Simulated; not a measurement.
**Molecular dynamics of Cd₂S₂**

- system: Cd₂S₂
- method: RKS revPBE/def2-SVP

The geometry comes from this level: r2SCAN-D4/def2-SVP. Figures and captions count atoms from 1; the log counts them from 0 in places.

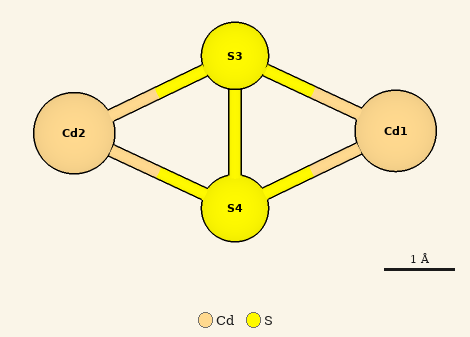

*The starting structure (ball-and-stick view, seen at a tilt; atoms are numbered from 1 in the order of the input). Sticks mark near contacts.*

## The input
```yaml
crystal:
  periodic: [false, false, false]
  atoms:
    - {symbol: Cd, position_ang: [0.564962, 1.881585, -1.211527]}
    - {symbol: Cd, position_ang: [-0.566416, -1.881448, 1.211217]}
    - {symbol: S, position_ang: [0.152406, 0.589140, 0.986085]}
    - {symbol: S, position_ang: [-0.150952, -0.589277, -0.985764]}
basis:
  gaussian: {orbitals: def2-SVP}
hamiltonian: {xc: {name: revPBE}}
md: {timestep: 0.5 fs, n_steps: 20, ensemble: nvt_nose_hoover, temperature: 1500, initial_velocities: maxwell_boltzmann, seed: 439}
scf: {omitted_lower_state_checks: [starts]}
```

Launch command:
```bash
dft run in.yaml --threads 2 --pin off --events-out ev --progress --plain --max-ram 4352MiB
```

## What the program printed
```
Functional definition: revPBE
  name "revPBE"
  cite "Zhang & Yang, Phys. Rev. Lett. 80, 890 (1998) doi:10.1103/PhysRevLett.80.890"
  cite "Perdew, Burke & Ernzerhof, Phys. Rev. Lett. 77, 3865 (1996) doi:10.1103/PhysRevLett.77.3865"
  parameter kappa = 1.245
  parameter beta = 0.06672455060314922
  exchange = pbe_x(kappa = kappa, mu = beta*pi^2/3)
  correlation = pbe_c(beta = beta)
these checks for a lower state are left out or cut short: starts
1026 factors; their error is unknown
mean field evaluation 1: about -30789.0745 eV, gradient 2.7e1 eV
mean field evaluation 2: about -30767.2310 eV, gradient 7.7e1 eV
mean field evaluation 4: about -30791.2825 eV, gradient 3.7e0 eV
mean field evaluation 8: about -30791.3236 eV, gradient 1.8e-1 eV
mean field evaluation 16: about -30791.2796 eV, gradient 6.9e-5 eV
mean field -30791.27956608 eV, -1131.5586529744 hartree, gradient 6.9e-5 eV, S^2 0.000000; 0 other end points of the search recorded, 0 dependent functions left out
the calculation of the forces begins
reference -30791.27961525 eV, -1131.5586547815 hartree; 36, 36 occupied and 62, 62 virtual orbitals, 1026 factors
md step     0: t =     0.00 fs  T =  1500.0 K  F+E_penalty+E_count = -30791.27956608 eV  E_kin = 0.387780 eV  conserved = -30790.89178608 eV  (26 SCF iters)
these checks for a lower state are left out or cut short: starts, cluster_reference, orbital_swaps, neighbouring_geometries, increment
1026 factors; their error is unknown
mean field -30791.27800159 eV, -1131.5585954806 hartree, gradient 2.6e-5 eV, S^2 0.000000; 0 other end points of the search recorded, 0 dependent functions left out
[... from here on the field's lines of each further geometry are left out, up to the last ...]
md step     1: t =     0.50 fs  T =  1493.9 K  F+E_penalty+E_count = -30791.27800159 eV  E_kin = 0.386216 eV  conserved = -30790.89178592 eV  (31 SCF iters)
md step     2: t =     1.00 fs  T =  1487.0 K  F+E_penalty+E_count = -30791.27621766 eV  E_kin = 0.384432 eV  conserved = -30790.89178570 eV  (31 SCF iters)
md step     3: t =     1.50 fs  T =  1479.3 K  F+E_penalty+E_count = -30791.27421856 eV  E_kin = 0.382434 eV  conserved = -30790.89178539 eV  (31 SCF iters)
md step     4: t =     2.00 fs  T =  1470.8 K  F+E_penalty+E_count = -30791.27200942 eV  E_kin = 0.380225 eV  conserved = -30790.89178510 eV  (31 SCF iters)
md step     5: t =     2.50 fs  T =  1461.4 K  F+E_penalty+E_count = -30791.26959588 eV  E_kin = 0.377813 eV  conserved = -30790.89178482 eV  (31 SCF iters)
md step     6: t =     3.00 fs  T =  1451.3 K  F+E_penalty+E_count = -30791.26698422 eV  E_kin = 0.375203 eV  conserved = -30790.89178445 eV  (31 SCF iters)
md step     7: t =     3.50 fs  T =  1440.5 K  F+E_penalty+E_count = -30791.26418142 eV  E_kin = 0.372402 eV  conserved = -30790.89178403 eV  (31 SCF iters)
md step     8: t =     4.00 fs  T =  1429.0 K  F+E_penalty+E_count = -30791.26119509 eV  E_kin = 0.369419 eV  conserved = -30790.89178359 eV  (31 SCF iters)
md step     9: t =     4.50 fs  T =  1416.8 K  F+E_penalty+E_count = -30791.25803339 eV  E_kin = 0.366262 eV  conserved = -30790.89178310 eV  (31 SCF iters)
md step    10: t =     5.00 fs  T =  1403.9 K  F+E_penalty+E_count = -30791.25470498 eV  E_kin = 0.362938 eV  conserved = -30790.89178257 eV  (31 SCF iters)
md step    11: t =     5.50 fs  T =  1390.4 K  F+E_penalty+E_count = -30791.25121911 eV  E_kin = 0.359459 eV  conserved = -30790.89178203 eV  (31 SCF iters)
md step    12: t =     6.00 fs  T =  1376.4 K  F+E_penalty+E_count = -30791.24758542 eV  E_kin = 0.355832 eV  conserved = -30790.89178146 eV  (31 SCF iters)
md step    13: t =     6.50 fs  T =  1361.9 K  F+E_penalty+E_count = -30791.24381401 eV  E_kin = 0.352070 eV  conserved = -30790.89178086 eV  (31 SCF iters)
md step    14: t =     7.00 fs  T =  1346.8 K  F+E_penalty+E_count = -30791.23991526 eV  E_kin = 0.348181 eV  conserved = -30790.89178018 eV  (31 SCF iters)
md step    15: t =     7.50 fs  T =  1331.3 K  F+E_penalty+E_count = -30791.23590010 eV  E_kin = 0.344178 eV  conserved = -30790.89177954 eV  (31 SCF iters)
md step    16: t =     8.00 fs  T =  1315.5 K  F+E_penalty+E_count = -30791.23177932 eV  E_kin = 0.340072 eV  conserved = -30790.89177868 eV  (13 SCF iters)
md step    17: t =     8.50 fs  T =  1299.2 K  F+E_penalty+E_count = -30791.22756466 eV  E_kin = 0.335873 eV  conserved = -30790.89177801 eV  (31 SCF iters)
md step    18: t =     9.00 fs  T =  1282.7 K  F+E_penalty+E_count = -30791.22326740 eV  E_kin = 0.331594 eV  conserved = -30790.89177733 eV  (31 SCF iters)
md step    19: t =     9.50 fs  T =  1265.8 K  F+E_penalty+E_count = -30791.21889925 eV  E_kin = 0.327245 eV  conserved = -30790.89177672 eV  (31 SCF iters)
the calculation of the forces begins
reference -30791.21452083 eV, -1131.5562626056 hartree; 36, 36 occupied and 62, 62 virtual orbitals, 1026 factors
these checks for a lower state are left out or cut short: starts
1026 factors; their error is unknown
mean field evaluation 160: about -30791.2585 eV, gradient 5.8e-2 eV
mean field -30791.21447177 eV, -1131.5562608028 hartree, gradient 2.6e-5 eV, S^2 0.000000; 0 other end points of the search recorded, 0 dependent functions left out
the calculation of the forces begins
reference -30791.21452083 eV, -1131.5562626056 hartree; 36, 36 occupied and 62, 62 virtual orbitals, 1026 factors
md step    20: t =    10.00 fs  T =  1248.8 K  F+E_penalty+E_count = -30791.21447177 eV  E_kin = 0.322840 eV  conserved = -30790.89177603 eV  (13 SCF iters)
```

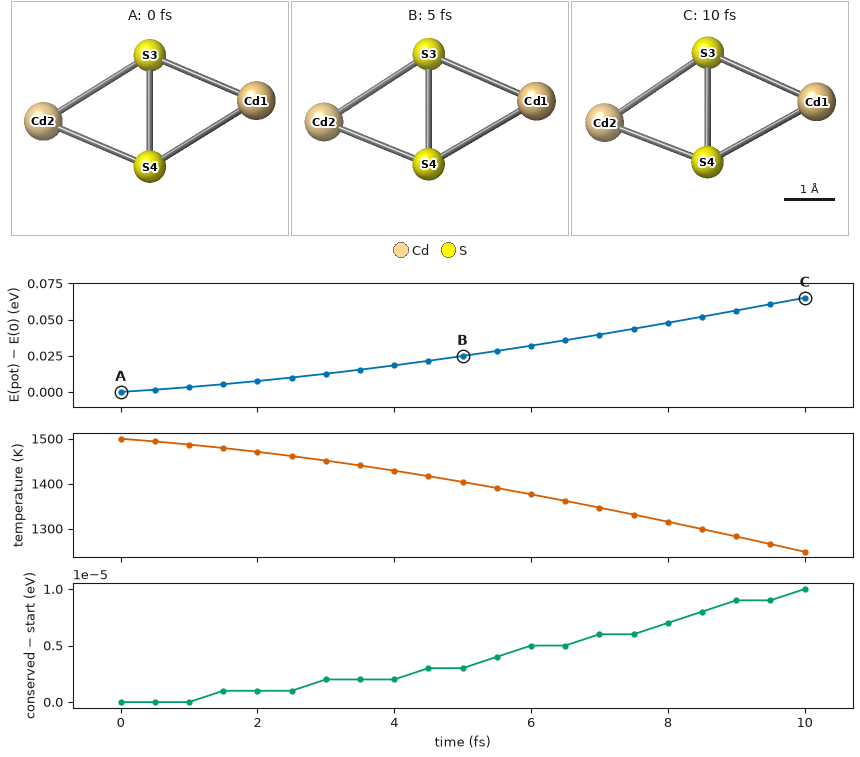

*Frames of the molecular dynamics (ball-and-stick, seen at a tilt) above the curves, on which the letters mark them.*

The trajectory kept here has 21 frames over 10 fs. The temperature starts at 1500 K, ranges from 1249 to 1500 K and averages 1329 K over the second half. The potential energy ends 0.065 eV above its first value. The conserved quantity stays within 1e-05 eV. After an unweighted best fit of the last frame on the first, the root-mean-square displacement is 0.06 Å.

```
Total energy: -30791.21452083 eV, -1131.5562626056 hartree
Atom 0 at     0.556840     1.873880    -1.230117 Å, force     0.090296     0.304019    -0.050165 eV/Å
Atom 1 at    -0.569742    -1.873335     1.180846 Å, force    -0.200549    -0.630186     0.657075 eV/Å
Atom 2 at     0.170963     0.581587     1.051621 Å, force     0.131781     0.492652     0.444217 eV/Å
Atom 3 at    -0.129365    -0.583155    -0.879626 Å, force    -0.021527    -0.166485    -1.051127 eV/Å
Dipole moment:    -0.040836    -0.067758    -0.038317 e Å
Checks for a lower state left out: starts
```

## Trajectory as extended XYZ (Å, eV, eV/Å), 21 frames, from step=0 to step=20
```
4
Properties=species:S:1:pos:R:3:forces:R:3 step=0 time_fs=0.0 energy=-30791.27957 temperature=1500.0
Cd    0.5650    1.8816   -1.2115    0.0910   0.3026  -0.1942
Cd   -0.5664   -1.8814    1.2112   -0.0906  -0.3014   0.1949
S     0.1524    0.5891    0.9861    0.0452   0.1760   0.2956
S    -0.1510   -0.5893   -0.9858   -0.0457  -0.1773  -0.2963
4
Properties=species:S:1:pos:R:3:forces:R:3 step=1 time_fs=0.5 energy=-30791.27800 temperature=1493.9
Cd    0.5645    1.8811   -1.2124    0.0912   0.3038  -0.1865
Cd   -0.5666   -1.8810    1.2096   -0.0953  -0.3165   0.2152
S     0.1533    0.5885    0.9891    0.0508   0.1960   0.3067
S    -0.1498   -0.5888   -0.9800   -0.0467  -0.1833  -0.3353
4
Properties=species:S:1:pos:R:3:forces:R:3 step=2 time_fs=1.0 energy=-30791.27622 temperature=1487.0
Cd    0.5641    1.8807   -1.2133    0.0914   0.3049  -0.1789
Cd   -0.5667   -1.8805    1.2080   -0.1002  -0.3320   0.2358
S     0.1542    0.5880    0.9921    0.0563   0.2159   0.3176
S    -0.1487   -0.5884   -0.9744   -0.0475  -0.1888  -0.3745
4
Properties=species:S:1:pos:R:3:forces:R:3 step=3 time_fs=1.5 energy=-30791.27422 temperature=1479.3
Cd    0.5637    1.8803   -1.2142    0.0916   0.3058  -0.1713
Cd   -0.5668   -1.8800    1.2065   -0.1052  -0.3476   0.2569
S     0.1550    0.5874    0.9952    0.0617   0.2354   0.3283
S    -0.1476   -0.5880   -0.9687   -0.0481  -0.1936  -0.4139
4
Properties=species:S:1:pos:R:3:forces:R:3 step=4 time_fs=2.0 energy=-30791.27201 temperature=1470.8
Cd    0.5633    1.8798   -1.2152    0.0918   0.3066  -0.1638
Cd   -0.5670   -1.8795    1.2049   -0.1102  -0.3634   0.2782
S     0.1559    0.5869    0.9983    0.0670   0.2547   0.3389
S    -0.1465   -0.5876   -0.9631   -0.0485  -0.1979  -0.4533
4
Properties=species:S:1:pos:R:3:forces:R:3 step=5 time_fs=2.5 energy=-30791.26960 temperature=1461.4
Cd    0.5629    1.8794   -1.2161    0.0919   0.3074  -0.1563
Cd   -0.5671   -1.8791    1.2033   -0.1154  -0.3794   0.3000
S     0.1568    0.5863    1.0014    0.0722   0.2736   0.3491
S    -0.1454   -0.5872   -0.9575   -0.0487  -0.2016  -0.4928
4
Properties=species:S:1:pos:R:3:forces:R:3 step=6 time_fs=3.0 energy=-30791.26698 temperature=1451.3
Cd    0.5624    1.8790   -1.2170    0.0920   0.3080  -0.1489
Cd   -0.5673   -1.8786    1.2018   -0.1206  -0.3956   0.3220
S     0.1577    0.5858    1.0045    0.0773   0.2921   0.3591
S    -0.1443   -0.5868   -0.9519   -0.0486  -0.2045  -0.5323
4
Properties=species:S:1:pos:R:3:forces:R:3 step=7 time_fs=3.5 energy=-30791.26418 temperature=1440.5
Cd    0.5620    1.8786   -1.2179    0.0920   0.3084  -0.1415
Cd   -0.5674   -1.8782    1.2002   -0.1259  -0.4119   0.3444
S     0.1586    0.5853    1.0077    0.0822   0.3103   0.3688
S    -0.1432   -0.5864   -0.9464   -0.0483  -0.2068  -0.5717
4
Properties=species:S:1:pos:R:3:forces:R:3 step=8 time_fs=4.0 energy=-30791.26119 temperature=1429.0
Cd    0.5616    1.8782   -1.2188    0.0921   0.3088  -0.1342
Cd   -0.5676   -1.8777    1.1987   -0.1313  -0.4284   0.3671
S     0.1595    0.5849    1.0109    0.0871   0.3280   0.3781
S    -0.1422   -0.5861   -0.9409   -0.0478  -0.2084  -0.6109
4
Properties=species:S:1:pos:R:3:forces:R:3 step=9 time_fs=4.5 energy=-30791.25803 temperature=1416.8
Cd    0.5612    1.8778   -1.2198    0.0921   0.3090  -0.1270
Cd   -0.5678   -1.8773    1.1971   -0.1368  -0.4450   0.3901
S     0.1604    0.5844    1.0141    0.0918   0.3452   0.3870
S    -0.1411   -0.5858   -0.9355   -0.0471  -0.2093  -0.6500
4
Properties=species:S:1:pos:R:3:forces:R:3 step=10 time_fs=5.0 energy=-30791.25470 temperature=1403.9
Cd    0.5608    1.8774   -1.2207    0.0920   0.3091  -0.1198
Cd   -0.5679   -1.8769    1.1956   -0.1424  -0.4617   0.4133
S     0.1613    0.5840    1.0174    0.0964   0.3619   0.3954
S    -0.1400   -0.5855   -0.9301   -0.0460  -0.2094  -0.6889
4
Properties=species:S:1:pos:R:3:forces:R:3 step=11 time_fs=5.5 energy=-30791.25122 temperature=1390.4
Cd    0.5604    1.8770   -1.2216    0.0920   0.3091  -0.1126
Cd   -0.5681   -1.8765    1.1941   -0.1480  -0.4785   0.4368
S     0.1623    0.5836    1.0207    0.1008   0.3780   0.4032
S    -0.1389   -0.5852   -0.9248   -0.0448  -0.2087  -0.7274
4
Properties=species:S:1:pos:R:3:forces:R:3 step=12 time_fs=6.0 energy=-30791.24759 temperature=1376.4
Cd    0.5600    1.8766   -1.2226    0.0919   0.3090  -0.1055
Cd   -0.5683   -1.8761    1.1926   -0.1537  -0.4953   0.4606
S     0.1632    0.5833    1.0240    0.1050   0.3936   0.4106
S    -0.1378   -0.5849   -0.9195   -0.0432  -0.2073  -0.7656
4
Properties=species:S:1:pos:R:3:forces:R:3 step=13 time_fs=6.5 energy=-30791.24381 temperature=1361.9
Cd    0.5596    1.8763   -1.2235    0.0918   0.3088  -0.0985
Cd   -0.5684   -1.8757    1.1910   -0.1594  -0.5122   0.4846
S     0.1641    0.5830    1.0273    0.1091   0.4085   0.4173
S    -0.1368   -0.5846   -0.9143   -0.0415  -0.2051  -0.8034
4
Properties=species:S:1:pos:R:3:forces:R:3 step=14 time_fs=7.0 energy=-30791.23991 temperature=1346.8
Cd    0.5592    1.8759   -1.2244    0.0916   0.3084  -0.0914
Cd   -0.5686   -1.8753    1.1896   -0.1652  -0.5292   0.5088
S     0.1651    0.5827    1.0307    0.1130   0.4228   0.4234
S    -0.1357   -0.5844   -0.9091   -0.0394  -0.2020  -0.8407
4
Properties=species:S:1:pos:R:3:forces:R:3 step=15 time_fs=7.5 energy=-30791.23590 temperature=1331.3
Cd    0.5588    1.8756   -1.2254    0.0915   0.3079  -0.0845
Cd   -0.5688   -1.8750    1.1881   -0.1710  -0.5462   0.5332
S     0.1660    0.5824    1.0341    0.1167   0.4364   0.4288
S    -0.1346   -0.5841   -0.9040   -0.0371  -0.1982  -0.8775
4
Properties=species:S:1:pos:R:3:forces:R:3 step=16 time_fs=8.0 energy=-30791.23178 temperature=1315.5
Cd    0.5584    1.8752   -1.2263    0.0913   0.3074  -0.0775
Cd   -0.5690   -1.8746    1.1866   -0.1769  -0.5631   0.5577
S     0.1670    0.5822    1.0375    0.1201   0.4492   0.4335
S    -0.1336   -0.5839   -0.8990   -0.0345  -0.1935  -0.9137
4
Properties=species:S:1:pos:R:3:forces:R:3 step=17 time_fs=8.5 energy=-30791.22757 temperature=1299.2
Cd    0.5580    1.8749   -1.2273    0.0911   0.3067  -0.0706
Cd   -0.5692   -1.8743    1.1851   -0.1828  -0.5800   0.5824
S     0.1680    0.5820    1.0410    0.1234   0.4613   0.4374
S    -0.1325   -0.5837   -0.8941   -0.0317  -0.1880  -0.9492
4
Properties=species:S:1:pos:R:3:forces:R:3 step=18 time_fs=9.0 energy=-30791.22327 temperature=1282.7
Cd    0.5576    1.8745   -1.2282    0.0908   0.3059  -0.0638
Cd   -0.5693   -1.8740    1.1837   -0.1887  -0.5968   0.6072
S     0.1690    0.5818    1.0445    0.1264   0.4726   0.4405
S    -0.1315   -0.5835   -0.8892   -0.0285  -0.1816  -0.9840
4
Properties=species:S:1:pos:R:3:forces:R:3 step=19 time_fs=9.5 energy=-30791.21890 temperature=1265.8
Cd    0.5572    1.8742   -1.2292    0.0906   0.3050  -0.0569
Cd   -0.5695   -1.8736    1.1823   -0.1946  -0.6136   0.6321
S     0.1700    0.5817    1.0480    0.1292   0.4830   0.4428
S    -0.1304   -0.5833   -0.8844   -0.0252  -0.1745  -1.0180
4
Properties=species:S:1:pos:R:3:forces:R:3 step=20 time_fs=10.0 energy=-30791.21447 temperature=1248.8
Cd    0.5568    1.8739   -1.2301    0.0903   0.3040  -0.0502
Cd   -0.5697   -1.8733    1.1808   -0.2005  -0.6302   0.6571
S     0.1710    0.5816    1.0516    0.1318   0.4927   0.4442
S    -0.1294   -0.5832   -0.8796   -0.0215  -0.1665  -1.0511
```

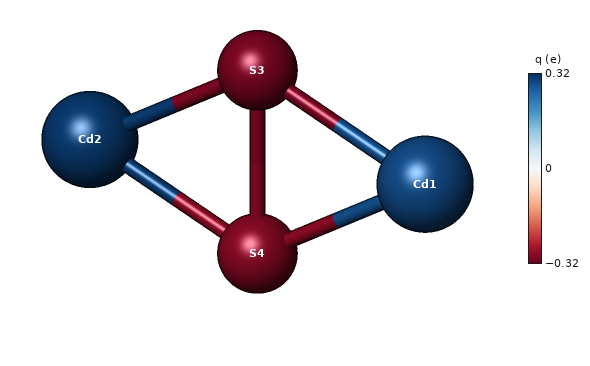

*Mulliken charges, as the colour of each atom (ball-and-stick view, seen at a tilt; atoms are numbered from 1 in the order of the input).*

By element: Cd +0.29 to +0.31 and S −0.30 to −0.29 e.

## Summary

```json
{"quantity": "outcome", "value": "finished"}
{"quantity": "mean temperature over the second half", "value": "1329 K"}
{"quantity": "trajectory", "value": "20 steps, 10 fs"}
{"quantity": "ensemble", "value": "nvt_nose_hoover"}
{"quantity": "temperature in the input", "value": "1500 K"}
{"quantity": "time step", "value": "0.5 fs"}
{"quantity": "potential energy (last step)", "value": "−30791.2145 eV"}
{"quantity": "SCF solution under orbital rotations (last step)", "value": "stable"}
{"quantity": "largest force (length of the vector) (last step)", "value": "1.064 eV/Å"}
{"quantity": "dipole moment (last step)", "value": "0.42 D"}
{"quantity": "hardware", "value": "2 threads of Arm Neoverse V1, 23 GiB of memory available, shared host"}
{"quantity": "wall time", "value": "42 s (CPU time 82 s)"}
{"quantity": "peak memory", "value": "0.14 GiB"}
```

So short a trajectory is not equilibrated.
